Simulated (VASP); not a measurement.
## Which phase of SnO2 is lowest?

Which of 3 structures of SnO2 is lowest in energy, and does the functional change the order? Phases are named by their space groups. Left out of the table: Pnnm, which relaxed into a phase listed. The structure below is that of the Pa-3 phase.

Calculated with VASP 6.6.1; LDA; plane waves and PAW (Sn_d, O), in the first sound run; inputs show where later runs differ.

## Step 1: Set-up

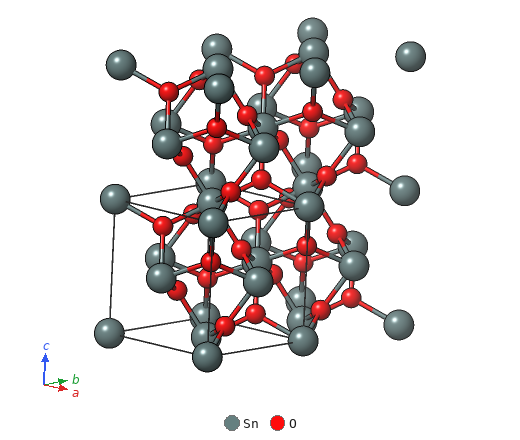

The starting structure, seen from a free direction (tin teal, oxygen red). 1×2×2 cells are drawn. Bonds to atoms that aren't drawn are left out. Some periodic images of atoms are drawn too.

As a file:

```
Sn O
1.0
     5.17526    0.00000    0.00000
     0.00000    5.17526    0.00000
     0.00000    0.00000    5.17526
Sn O
4 8
Direct
  0.00000 0.50000 0.50000
  0.50000 0.50000 0.00000
  0.50000 0.00000 0.50000
  0.00000 0.00000 0.00000
  0.33890 0.16110 0.83890
  0.16110 0.83890 0.33890
  0.83890 0.33890 0.16110
  0.66110 0.66110 0.66110
  0.33890 0.33890 0.33890
  0.16110 0.66110 0.83890
  0.83890 0.16110 0.66110
  0.66110 0.83890 0.16110
```

## Step 2: Relax the crystal, LDA

One member in full, the Pa-3 phase: cell and atoms relax with the symmetry of the start.

This step took 2 runs in a row; the last is shown.

Level: LDA; plane waves and PAW (Sn_d, O).

Contents of INCAR:

```
SYSTEM = SnO2
PREC = Accurate
ENCUT = 520
EDIFF = 1E-06
NELM = 120
ISMEAR = 0
SIGMA = 0.02
LREAL = .FALSE.
ALGO = Normal
GGA = CA
NBANDS = 64
LASPH = .TRUE.
LORBIT = 11
LWAVE = .FALSE.
LCHARG = .FALSE.
KPAR = 4
IBRION = 2
NSW = 60
ISIF = 3
EDIFFG = -0.01
POTIM = 0.4
```

Contents of POSCAR:

```
SnO2
1.0
    5.0758711263      0.0000000000      0.0000000000
    0.0000000000      5.0758711263      0.0000000000
    0.0000000000      0.0000000000      5.0758711263
Sn O
4 8
Direct
    0.0000000000      0.5000000000      0.5000000000
    0.5000000000      0.5000000000      0.0000000000
    0.5000000000      0.0000000000      0.5000000000
    0.0000000000      0.0000000000      0.0000000000
    0.3392620320      0.1607379680      0.8392620320
    0.1607379680      0.8392620320      0.3392620320
    0.8392620320      0.3392620320      0.1607379680
    0.6607379680      0.6607379680      0.6607379680
    0.3392620320      0.3392620320      0.3392620320
    0.1607379680      0.6607379680      0.8392620320
    0.8392620320      0.1607379680      0.6607379680
    0.6607379680      0.8392620320      0.1607379680
```

Contents of KPOINTS:

```
Automatic mesh
0
Gamma
5 5 5
0 0 0
```

The projector-augmented-wave data sets are Sn_d and O (LDA family, release 64).

The run is started by

```
$ mpirun -np 4 vasp_std
```

What it wrote:

```text
[banner, memory and clock lines left out]
running    4 mpi-ranks, on    1 nodes
[...]
LDA part: xc-table for (Slater(with rela. corr.)+CA(PZ))
 , standard interpolation
 POSCAR, INCAR and KPOINTS ok, starting setup
[...]
entering main loop
       N       E                     dE             d eps       ncg     rms          rms(c)
DAV:   1     0.162485054849E+04    0.16249E+04   -0.47287E+04  1592   0.265E+03
DAV:   2     0.265043311839E+03   -0.13598E+04   -0.12852E+04  1472   0.819E+02
DAV:   3    -0.672669858960E+02   -0.33231E+03   -0.32326E+03  1560   0.288E+02
DAV:   4    -0.952237386205E+02   -0.27957E+02   -0.27641E+02  1760   0.926E+01
[...]
DAV:  12    -0.837219008514E+02   -0.17076E-04   -0.13278E-04  1760   0.661E-02    0.275E-02
DAV:  13    -0.837218902375E+02    0.10614E-04   -0.45873E-05  2000   0.650E-02    0.160E-03
DAV:  14    -0.837218906383E+02   -0.40077E-06   -0.41405E-06  1320   0.993E-03
   1 F= -.83721891E+02 E0= -.83721891E+02  d E =-.837219E+02
[...]
reached required accuracy - stopping structural energy minimisation
```

It took 18 s on 4 MPI ranks of Intel Xeon 6975P-C (Granite Rapids), shared host; peak memory 0.88 GiB.

Lines that name or quote the potential files are left out of all logs, and their timing lines are given in words.

OUTCAR, selected parts (step 2):

```text
  Total       -0.0003867     -0.0003867     -0.0003867      0.0000000     -0.0000000     -0.0000000
  in kB       -0.0047376     -0.0047376     -0.0047376      0.0000000     -0.0000000     -0.0000000
  external PRESSURE =      -0.0047376 kB  Pullay stress =       0.0000000 kB

 POSITION                                       TOTAL-FORCE (eV/Angst)
 -----------------------------------------------------------------------------------
      0.00000      2.53794      2.53794        -0.000000     -0.000000      0.000000
      2.53794      2.53794      0.00000        -0.000000     -0.000000      0.000000
      2.53794      0.00000      2.53794        -0.000000     -0.000000      0.000000
      0.00000      0.00000      0.00000        -0.000000     -0.000000      0.000000
      1.72205      0.81589      4.25999         0.004451     -0.004451      0.004451
      0.81589      4.25999      1.72205        -0.004451      0.004451      0.004451
      4.25999      1.72205      0.81589         0.004451      0.004451     -0.004451
      3.35382      3.35382      3.35382        -0.004451     -0.004451     -0.004451
      1.72205      1.72205      1.72205         0.004451      0.004451      0.004451
      0.81589      3.35382      4.25999        -0.004451     -0.004451      0.004451
      4.25999      0.81589      3.35382         0.004451     -0.004451     -0.004451
      3.35382      4.25999      0.81589        -0.004451      0.004451     -0.004451
 -----------------------------------------------------------------------------------
    total drift:                               -0.000000      0.000000     -0.000000

  FREE ENERGIE OF THE ION-ELECTRON SYSTEM (eV)
  ---------------------------------------------------
  free  energy   TOTEN  =       -83.7218906383 eV

  energy  without entropy=      -83.7218906383  energy(sigma->0) =      -83.72189064

 reached required accuracy - stopping structural energy minimisation

[... 3 further parts left out ...]
[key lines of the parts left out:]
E-fermi :   7.1631
```

Numbers from this step:

* energy(sigma→0) of the program: -83.7219 eV
* stress, compression positive: xx, yy, zz 0.00, 0.00, 0.00 GPa
* volume: 130.777 Å³
* ionic steps: 1

## Step 3: Energy at another level, r2SCAN

The relaxed cell is held, and its energy is taken at another level.

Level: r2SCAN; plane waves and PAW (Sn_d, O).

Contents of INCAR:

```
SYSTEM = SnO2
PREC = Accurate
ENCUT = 520
EDIFF = 1E-06
NELM = 100
ISMEAR = 0
SIGMA = 0.02
LREAL = .FALSE.
ALGO = Normal
METAGGA = R2SCAN
LASPH = .TRUE.
NBANDS = 64
LORBIT = 11
LWAVE = .FALSE.
LCHARG = .FALSE.
KPAR = 4
```

POSCAR is that of step 2.

KPOINTS is that of step 2.

The run is started by

```
$ mpirun -np 4 vasp_std
```

What it wrote:

```text
[banner, memory and clock lines left out]
running    4 mpi-ranks, on    1 nodes
[...]
|                                                                             |
|               ----> ADVICE to this user running VASP <----                  |
|                                                                             |
|     You enforced a specific xc type in the INCAR file but a different       |
|     [... a line on the potential file left out ...]
|     I HOPE YOU KNOW WHAT YOU ARE DOING!                                     |
|                                                                             |

 LDA part: xc-table for (None), standard interpolation
 POSCAR, INCAR and KPOINTS ok, starting setup
[...]
entering main loop
       N       E                     dE             d eps       ncg     rms          rms(c)
DAV:   1    -0.293117940163E+02   -0.29312E+02   -0.48493E+04  1600   0.271E+03
DAV:   2    -0.142544639324E+04   -0.13961E+04   -0.13184E+04  1464   0.843E+02
DAV:   3    -0.176697307325E+04   -0.34153E+03   -0.33270E+03  1552   0.295E+02
DAV:   4    -0.179521431073E+04   -0.28241E+02   -0.27930E+02  1720   0.943E+01
[...]
DAV:  14    -0.175809265420E+04    0.30951E-04   -0.17856E-04  1888   0.727E-02    0.242E-03
DAV:  15    -0.175809265708E+04   -0.28839E-05   -0.11866E-05  1608   0.167E-02    0.656E-03
DAV:  16    -0.175809265694E+04    0.14252E-06   -0.39358E-07   928   0.454E-03
   1 F= -.17580927E+04 E0= -.17580927E+04  d E =-.715554E-40
```

It took 57 s on 4 MPI ranks; peak memory 1.1 GiB.

Parts of OUTCAR (step 3):

```text
  Total        3.6787600      3.6787600      3.6787600     -0.0000000      0.0000000      0.0000000
  in kB       45.0692442     45.0692442     45.0692442     -0.0000000      0.0000000      0.0000000
  external PRESSURE =      45.0692442 kB  Pullay stress =       0.0000000 kB

 POSITION                                       TOTAL-FORCE (eV/Angst)
 -----------------------------------------------------------------------------------
      0.00000      2.53794      2.53794        -0.000000      0.000000     -0.000000
      2.53794      2.53794      0.00000        -0.000000      0.000000     -0.000000
      2.53794      0.00000      2.53794        -0.000000      0.000000     -0.000000
      0.00000      0.00000      0.00000        -0.000000      0.000000     -0.000000
      1.72205      0.81589      4.25999         0.022010     -0.022010      0.022010
      0.81589      4.25999      1.72205        -0.022010      0.022010      0.022010
      4.25999      1.72205      0.81589         0.022010      0.022010     -0.022010
      3.35382      3.35382      3.35382        -0.022010     -0.022010     -0.022010
      1.72205      1.72205      1.72205         0.022010      0.022010      0.022010
      0.81589      3.35382      4.25999        -0.022010     -0.022010      0.022010
      4.25999      0.81589      3.35382         0.022010     -0.022010     -0.022010
      3.35382      4.25999      0.81589        -0.022010      0.022010     -0.022010
 -----------------------------------------------------------------------------------
    total drift:                               -0.000000      0.000000     -0.000000

  FREE ENERGIE OF THE ION-ELECTRON SYSTEM (eV)
  ---------------------------------------------------
  free  energy   TOTEN  =     -1758.0926569367 eV

  energy  without entropy=    -1758.0926569367  energy(sigma->0) =    -1758.09265694

[... 2 parts as in an earlier step ...]

[... 1 further part left out ...]
[key lines of the parts left out:]
E-fermi :   7.1483
```

Read from the output:

- energy(sigma→0) of the program: -1758.0927 eV
- stress, compression positive: xx, yy, zz 4.51, 4.51, 4.51 GPa

The run ends at a pressure of 4.51 GPa, with forces up to 0.038 eV/Å.

## Step 4: Energy at another level, r2SCAN+rVV10

The relaxed cell is held, and its energy is taken at another level.

Level: r2SCAN with rVV10; plane waves and PAW (Sn_d, O).

INCAR: that of step 3 with these lines changed.

```diff
@@ -10,2 +10,6 @@
 METAGGA = R2SCAN
+LUSE_VDW = .TRUE.
+IVDW_NL = 2
+BPARAM = 11.95
+CPARAM = 0.0093
 LASPH = .TRUE.
```

POSCAR is that of step 3.

KPOINTS is that of step 3.

The run is started by

```
$ mpirun -np 4 vasp_std
```

What it wrote:

```text
[banner, memory and clock lines left out]
running    4 mpi-ranks, on    1 nodes
[...]
|                                                                             |
|               ----> ADVICE to this user running VASP <----                  |
|                                                                             |
|     You have switched on vdW-DFT.                                           |
|     This routine was written and supplied by Jiri Klimes. We recommend      |
|     that you carefully read and cite the following publications:            |
|       J. Klimes, D.R. Bowler, A. Michelides                                 |
|          J. Phys.: Cond Matt. 22 022201 (2010)                              |
|       J. Klimes, D.R. Bowler, A. Michelides                                 |
|          Phys. Rev. B. 83, 195131 (2011)                                    |
|     and references therein.                                                 |
|                                                                             |

 [... a notice as in an earlier step ...]

 LDA part: xc-table for (None), standard interpolation
 POSCAR, INCAR and KPOINTS ok, starting setup
[...]
entering main loop
       N       E                     dE             d eps       ncg     rms          rms(c)
Total rVV10 correction in eV:      2.2244154   106.6355485
Total rVV10 correction in eV:      2.2244154   106.6355485
Total rVV10 correction in eV:      2.2244154   106.6355485
Total rVV10 correction in eV:      2.2244154   106.6355485
DAV:   1    -0.294753979847E+02   -0.29475E+02   -0.48479E+04  1600   0.271E+03
DAV:   2    -0.142345137735E+04   -0.13940E+04   -0.13162E+04  1464   0.842E+02
DAV:   3    -0.176418006686E+04   -0.34073E+03   -0.33198E+03  1544   0.295E+02
DAV:   4    -0.179256849597E+04   -0.28388E+02   -0.28075E+02  1728   0.944E+01
DAV:   5    -0.179339127526E+04   -0.82278E+00   -0.82044E+00  1672   0.166E+01    0.230E+01
Total rVV10 correction in eV:      2.3886375   106.6355587
Total rVV10 correction in eV:      2.3886375   106.6355587
Total rVV10 correction in eV:      2.3886375   106.6355587
Total rVV10 correction in eV:      2.3886375   106.6355587
DAV:   6    -0.175475137493E+04    0.38640E+02   -0.27659E+01  2048   0.741E+01    0.977E+00
Total rVV10 correction in eV:      2.4515903   106.6355582
Total rVV10 correction in eV:      2.4515903   106.6355582
Total rVV10 correction in eV:      2.4515903   106.6355582
Total rVV10 correction in eV:      2.4515903   106.6355582
DAV:   7    -0.175548828374E+04   -0.73691E+00   -0.76303E+00  1968   0.137E+01    0.582E+00
Total rVV10 correction in eV:      2.4756037   106.6355580
Total rVV10 correction in eV:      2.4756037   106.6355580
Total rVV10 correction in eV:      2.4756037   106.6355580
Total rVV10 correction in eV:      2.4756037   106.6355580
DAV:   8    -0.175575007020E+04   -0.26179E+00   -0.17653E+00  1976   0.144E+01    0.245E+00
Total rVV10 correction in eV:      2.5042393   106.6355582
Total rVV10 correction in eV:      2.5042393   106.6355582
Total rVV10 correction in eV:      2.5042393   106.6355582
Total rVV10 correction in eV:      2.5042393   106.6355582
DAV:   9    -0.175558525865E+04    0.16481E+00   -0.81553E-01  2088   0.100E+01    0.431E-01
Total rVV10 correction in eV:      2.5035634   106.6355581
Total rVV10 correction in eV:      2.5035634   106.6355581
Total rVV10 correction in eV:      2.5035634   106.6355581
Total rVV10 correction in eV:      2.5035634   106.6355581
DAV:  10    -0.175558974287E+04   -0.44842E-02   -0.61873E-02  1568   0.133E+00    0.395E-01
Total rVV10 correction in eV:      2.4999375   106.6355581
Total rVV10 correction in eV:      2.4999375   106.6355581
Total rVV10 correction in eV:      2.4999375   106.6355581
Total rVV10 correction in eV:      2.4999375   106.6355581
DAV:  11    -0.175558836517E+04    0.13777E-02   -0.22877E-02  1640   0.836E-01    0.161E-01
Total rVV10 correction in eV:      2.5009227   106.6355581
Total rVV10 correction in eV:      2.5009227   106.6355581
Total rVV10 correction in eV:      2.5009227   106.6355581
Total rVV10 correction in eV:      2.5009227   106.6355581
DAV:  12    -0.175558806652E+04    0.29866E-03   -0.15163E-03  1584   0.223E-01    0.926E-02
Total rVV10 correction in eV:      2.5014047   106.6355581
Total rVV10 correction in eV:      2.5014047   106.6355581
Total rVV10 correction in eV:      2.5014047   106.6355581
Total rVV10 correction in eV:      2.5014047   106.6355581
DAV:  13    -0.175558796388E+04    0.10263E-03   -0.26805E-04  1720   0.103E-01    0.485E-02
Total rVV10 correction in eV:      2.5016635   106.6355581
Total rVV10 correction in eV:      2.5016635   106.6355581
Total rVV10 correction in eV:      2.5016635   106.6355581
Total rVV10 correction in eV:      2.5016635   106.6355581
DAV:  14    -0.175558792956E+04    0.34324E-04   -0.18552E-04  1960   0.778E-02    0.267E-03
Total rVV10 correction in eV:      2.5016436   106.6355581
Total rVV10 correction in eV:      2.5016436   106.6355581
Total rVV10 correction in eV:      2.5016436   106.6355581
Total rVV10 correction in eV:      2.5016436   106.6355581
DAV:  15    -0.175558793245E+04   -0.28853E-05   -0.12172E-05  1632   0.174E-02    0.565E-03
Total rVV10 correction in eV:      2.5016351   106.6355581
Total rVV10 correction in eV:      2.5016351   106.6355581
Total rVV10 correction in eV:      2.5016351   106.6355581
Total rVV10 correction in eV:      2.5016351   106.6355581
DAV:  16    -0.175558793274E+04   -0.29155E-06   -0.28746E-07   920   0.377E-03
Total rVV10 correction in eV:      2.5015854   106.6355581
Total rVV10 correction in eV:      2.5015854   106.6355581
Total rVV10 correction in eV:      2.5015854   106.6355581
Total rVV10 correction in eV:      2.5015854   106.6355581
Total rVV10 correction in eV:      2.5016249   106.6355581
Total rVV10 correction in eV:      2.5016249   106.6355581
Total rVV10 correction in eV:      2.5016249   106.6355581
Total rVV10 correction in eV:      2.5016249   106.6355581
   1 F= -.17555879E+04 E0= -.17555879E+04  d E =-.237400E-33
```

It took 1.9 min on 4 MPI ranks; peak memory 2 GiB; 6.2 min of CPU time.

(Continued in part 2 of 2.)

[Lines on the potential files, build, host, timing and source positions are cut from VASP's logs without a mark.]

[Logs are printed without paths, hosts, clocks, repeated set-up lines and the standing remarks that a program may print on its own settings, such as how far it seeks lower states.]

[Hosts, paths, dates, database ids (printed as entryN), source tags and the programs' standing remarks are cut or masked in the printed files.]

[In band tables of VASP the shares of atoms and orbitals are scaled to a sum of 1 inside the atoms' spheres.]
